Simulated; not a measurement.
Geometry relaxation, with input and output: CH5FGe

- system: CH5FGe
- method: RKS PBE0-D4/def2-TZVP

Figures and captions count atoms from 1; the log counts them from 0 in places.

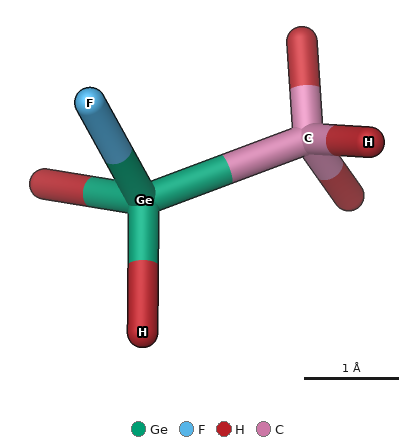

The structure as given in the input (stick view, seen at a tilt). Sticks mark near contacts. Bond lengths as drawn: C–Ge 1.93 Å, C–H 1.09 Å, F–Ge 1.77 Å and Ge–H 1.53 to 1.54 Å.

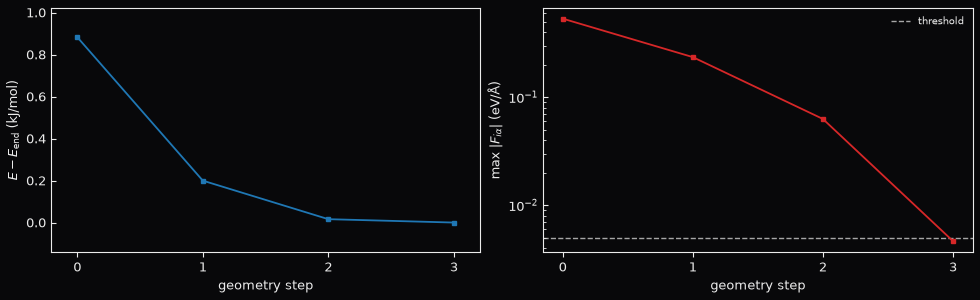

Progress of the relaxation, step by step (the first geometry is step 0 here and step 1 in the log).

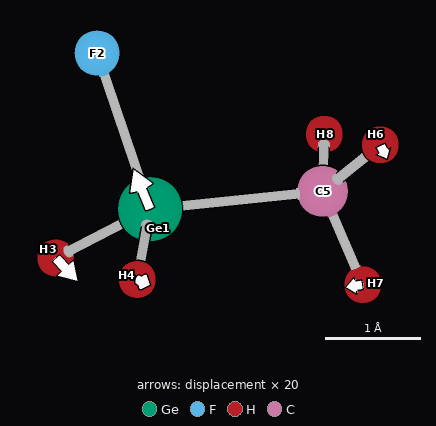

The starting structure with the displacements as white arrows, magnified 20 times (ball-and-stick view, seen at a tilt). The two geometries are laid on each other by the best rigid fit. Ge1 moves most after the best rigid fit: 0.024 Å. Largest moves by element: Ge 0.024 Å, H 0.018 Å, C 0.004 Å, F 0.003 Å. Among the contacts that change: Ge1–F2 1.770 → 1.748 Å, Ge1–C5 1.932 → 1.936 Å. After 3 geometry steps the energy has fallen by 0.88 kJ/mol. Largest force component: 0.53 eV/Å at the start, 0.0047 eV/Å at the end. (Atoms are counted from 1 in the order of the input.)

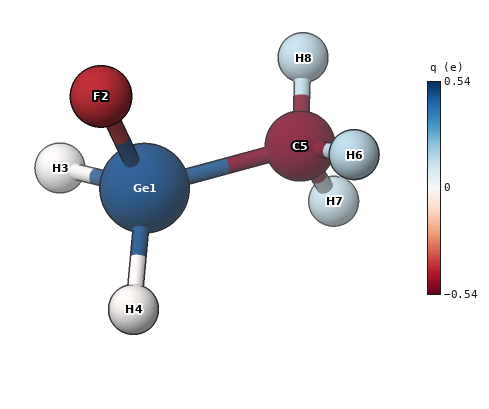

Mulliken charges, as the colour of each atom (ball-and-stick view, seen at a tilt; atoms are numbered from 1 in the order of the input; Mulliken charges depend strongly on the basis). By element: Ge +0.48, F −0.40, H −0.01 to +0.16 and C −0.51 e.

These pictures come from the run below.

## Input
```yaml
crystal:
  periodic: [false, false, false]
  atoms:
    - {symbol: Ge, position_ang: [-0.622415, 0.210597, -0.964848]}
    - {symbol: F, position_ang: [0.729359, 1.341705, -0.803151]}
    - {symbol: H, position_ang: [-0.580405, -0.209080, -2.440795]}
    - {symbol: H, position_ang: [-1.863472, 1.050861, -0.634080]}
    - {symbol: C, position_ang: [-0.263605, -1.214900, 0.288527]}
    - {symbol: H, position_ang: [-0.183032, -0.808615, 1.297070]}
    - {symbol: H, position_ang: [-1.072408, -1.947627, 0.261730]}
    - {symbol: H, position_ang: [0.671659, -1.711722, 0.029648]}
basis:
  gaussian: {orbitals: def2-TZVP}
hamiltonian: {xc: pbe0, dispersion: d4}
relax: {f_tol: 0.005, max_steps: 200}
```

Launched with:
```bash
dft run in.yaml --threads 8 --pin off --events-out ev --progress --plain --max-ram 19148MiB
```

## The program's output
```
Functional definition: PBE0
  name "PBE0"
  cite "Adamo & Barone, J. Chem. Phys. 110, 6158 (1999) doi:10.1063/1.478522"
  cite "Perdew, Burke & Ernzerhof, Phys. Rev. Lett. 77, 3865 (1996) doi:10.1103/PhysRevLett.77.3865"
  parent pbe
  parameter a = 0.25
  parameter kappa = 0.804
  parameter beta = 0.06672455060314922
  exchange = (1 - a)*pbe_x(kappa = kappa, mu = beta*pi^2/3) + a*exact_x
  correlation = pbe_c(beta = beta)
957 factors; their error is unknown
mean field evaluation 1: about -60338.6926 eV, gradient 5.9e1 eV
mean field evaluation 2: about -60333.5198 eV, gradient 8.0e1 eV
mean field evaluation 4: about -60344.9538 eV, gradient 3.7e0 eV
mean field evaluation 8: about -60344.9806 eV, gradient 3.0e-2 eV
mean field evaluation 16: about -60345.2563 eV, gradient 5.3e-5 eV
mean field -60345.25630211 eV, -2217.6472656188 hartree, gradient 5.3e-5 eV, S^2 0.000000; 0 other end points of the search recorded, 0 dependent functions left out
the calculation of the forces begins
reference -60345.25632833 eV, -2217.6472665824 hartree; 26, 26 occupied and 114, 114 virtual orbitals, 957 factors
relax step   1: F+E_penalty+E_count = -60345.34803207 eV  Δ(F+E_penalty+E_count) = +0.000e0 eV  max|allowed force component| = 5.345e-1 eV/Å  Δτ_max = 0.0000 Å  (26 SCF iters, accepted)
these checks for a lower state are left out or cut short: starts, cluster_reference, orbital_swaps, neighbouring_geometries, increment
957 factors; their error is unknown
mean field -60345.26330444 eV, -2217.6475229496 hartree, gradient 2.7e-5 eV, S^2 0.000000; 0 other end points of the search recorded, 0 dependent functions left out
the calculation of the forces begins
reference -60345.26333070 eV, -2217.6475239147 hartree; 26, 26 occupied and 114, 114 virtual orbitals, 957 factors
relax step   2: F+E_penalty+E_count = -60345.35511254 eV  Δ(F+E_penalty+E_count) = -7.080e-3 eV  max|allowed force component| = 2.353e-1 eV/Å  Δτ_max = 0.0195 Å  (29 SCF iters, accepted)
these checks for a lower state are left out or cut short: starts, cluster_reference, orbital_swaps, neighbouring_geometries, increment
957 factors; their error is unknown
mean field -60345.26514841 eV, -2217.6475907141 hartree, gradient 2.7e-5 eV, S^2 0.000000; 0 other end points of the search recorded, 0 dependent functions left out
the calculation of the forces begins
reference -60345.26517473 eV, -2217.6475916816 hartree; 26, 26 occupied and 114, 114 virtual orbitals, 957 factors
relax step   3: F+E_penalty+E_count = -60345.35701475 eV  Δ(F+E_penalty+E_count) = -1.902e-3 eV  max|allowed force component| = 6.293e-2 eV/Å  Δτ_max = 0.0120 Å  (29 SCF iters, accepted)
these checks for a lower state are left out or cut short: starts, cluster_reference, orbital_swaps, neighbouring_geometries, increment
957 factors; their error is unknown
mean field evaluation 32: about -60344.9906 eV, gradient 1.4e-4 eV
mean field -60345.26534054 eV, -2217.6475977748 hartree, gradient 7.3e-6 eV, S^2 0.000000; 0 other end points of the search recorded, 0 dependent functions left out
the calculation of the forces begins
reference -60345.26536685 eV, -2217.6475987417 hartree; 26, 26 occupied and 114, 114 virtual orbitals, 957 factors
relax step   4: F+E_penalty+E_count = -60345.35718186 eV  Δ(F+E_penalty+E_count) = -1.671e-4 eV  max|allowed force component| = 4.654e-3 eV/Å  Δτ_max = 0.0046 Å  (33 SCF iters, accepted)
957 factors; their error is unknown
mean field -60345.26534054 eV, -2217.6475977748 hartree, gradient 1.3e-5 eV, S^2 0.000000; 1 other end points of the search recorded, 0 dependent functions left out
the calculation of the forces begins
reference -60345.26536685 eV, -2217.6475987417 hartree; 26, 26 occupied and 114, 114 virtual orbitals, 957 factors
Total energy: -60345.35720817 eV, -2217.6509738481 hartree
Atom 0 at    -0.604179     0.226851    -0.964058 Å, force    -0.003706    -0.000391    -0.002760 eV/Å
Atom 1 at     0.730798     1.343800    -0.805285 Å, force     0.002005     0.002269    -0.000451 eV/Å
Atom 2 at    -0.592148    -0.221556    -2.434770 Å, force    -0.000306    -0.001410     0.000745 eV/Å
Atom 3 at    -1.864617     1.042062    -0.630981 Å, force     0.000414     0.000119     0.001256 eV/Å
Atom 4 at    -0.263334    -1.212138     0.285899 Å, force     0.004654     0.000937     0.003044 eV/Å
Atom 5 at    -0.190732    -0.813445     1.298148 Å, force    -0.001213    -0.001381     0.000461 eV/Å
Atom 6 at    -1.072791    -1.943786     0.252575 Å, force    -0.001871     0.000648    -0.003210 eV/Å
Atom 7 at     0.672684    -1.710569     0.032572 Å, force     0.000024    -0.000792     0.000915 eV/Å
Dipole moment:    -0.304459    -0.407637     0.071048 e Å
```

## Trajectory as extended XYZ (Å, eV, eV/Å), 4 frames, from step=1 to step=4
```
8
Properties=species:S:1:pos:R:3:forces:R:3 step=1 energy=-60345.34803
Ge   -0.6224    0.2106   -0.9648    0.5345   0.4927   0.0094
F     0.7294    1.3417   -0.8032   -0.3655  -0.3134  -0.0248
H    -0.5804   -0.2091   -2.4408   -0.0564  -0.0653  -0.0138
H    -1.8635    1.0509   -0.6341   -0.0639  -0.0373   0.0092
C    -0.2636   -1.2149    0.2885   -0.0383  -0.0600  -0.0021
H    -0.1830   -0.8086    1.2971   -0.0171  -0.0029  -0.0045
H    -1.0724   -1.9476    0.2617    0.0101  -0.0194   0.0349
H     0.6717   -1.7117    0.0296   -0.0033   0.0057  -0.0082
8
Properties=species:S:1:pos:R:3:forces:R:3 step=2 energy=-60345.35511
Ge   -0.6077    0.2233   -0.9651    0.2153   0.2041   0.0157
F     0.7369    1.3467   -0.7978   -0.2353  -0.1957  -0.0345
H    -0.5904   -0.2216   -2.4361    0.0030   0.0029  -0.0051
H    -1.8664    1.0398   -0.6322   -0.0043   0.0087  -0.0012
C    -0.2658   -1.2128    0.2846    0.0171  -0.0162   0.0134
H    -0.1873   -0.8078    1.2938    0.0006  -0.0098   0.0111
H    -1.0735   -1.9468    0.2599   -0.0017   0.0142  -0.0089
H     0.6698   -1.7095    0.0271    0.0052  -0.0082   0.0096
8
Properties=species:S:1:pos:R:3:forces:R:3 step=3 energy=-60345.35702
Ge   -0.6052    0.2266   -0.9641   -0.0453  -0.0407  -0.0106
F     0.7285    1.3402   -0.8034    0.0629   0.0578   0.0056
H    -0.5910   -0.2201   -2.4353   -0.0052  -0.0059  -0.0004
H    -1.8650    1.0434   -0.6323   -0.0028  -0.0049   0.0031
C    -0.2629   -1.2120    0.2858   -0.0059  -0.0046   0.0039
H    -0.1891   -0.8126    1.2976   -0.0019  -0.0007   0.0011
H    -1.0725   -1.9434    0.2539   -0.0012  -0.0026  -0.0006
H     0.6728   -1.7109    0.0320   -0.0006   0.0015  -0.0020
8
Properties=species:S:1:pos:R:3:forces:R:3 step=4 energy=-60345.35718
Ge   -0.6042    0.2269   -0.9641   -0.0037  -0.0004  -0.0028
F     0.7308    1.3438   -0.8053    0.0020   0.0023  -0.0005
H    -0.5921   -0.2216   -2.4348   -0.0003  -0.0014   0.0007
H    -1.8646    1.0421   -0.6310    0.0004   0.0001   0.0013
C    -0.2633   -1.2121    0.2859    0.0047   0.0009   0.0030
H    -0.1907   -0.8134    1.2981   -0.0012  -0.0014   0.0005
H    -1.0728   -1.9438    0.2526   -0.0019   0.0006  -0.0032
H     0.6727   -1.7106    0.0326    0.0000  -0.0008   0.0009
```

## Summary

- outcome: converged
- total energy: −60345.3572 eV
- mean-field energy: −60345.2654 eV
- dispersion energy: −0.0918 eV
- SCF solution under orbital rotations: stable
- largest force (length of the vector) at the end: 0.006 eV/Å
- dipole moment: 2.47 D
- hardware: 8 threads of Intel Xeon, 31 GiB of memory available, shared host
- wall time: 2.3 s (CPU time 14 s)
- peak memory: 0.52 GiB
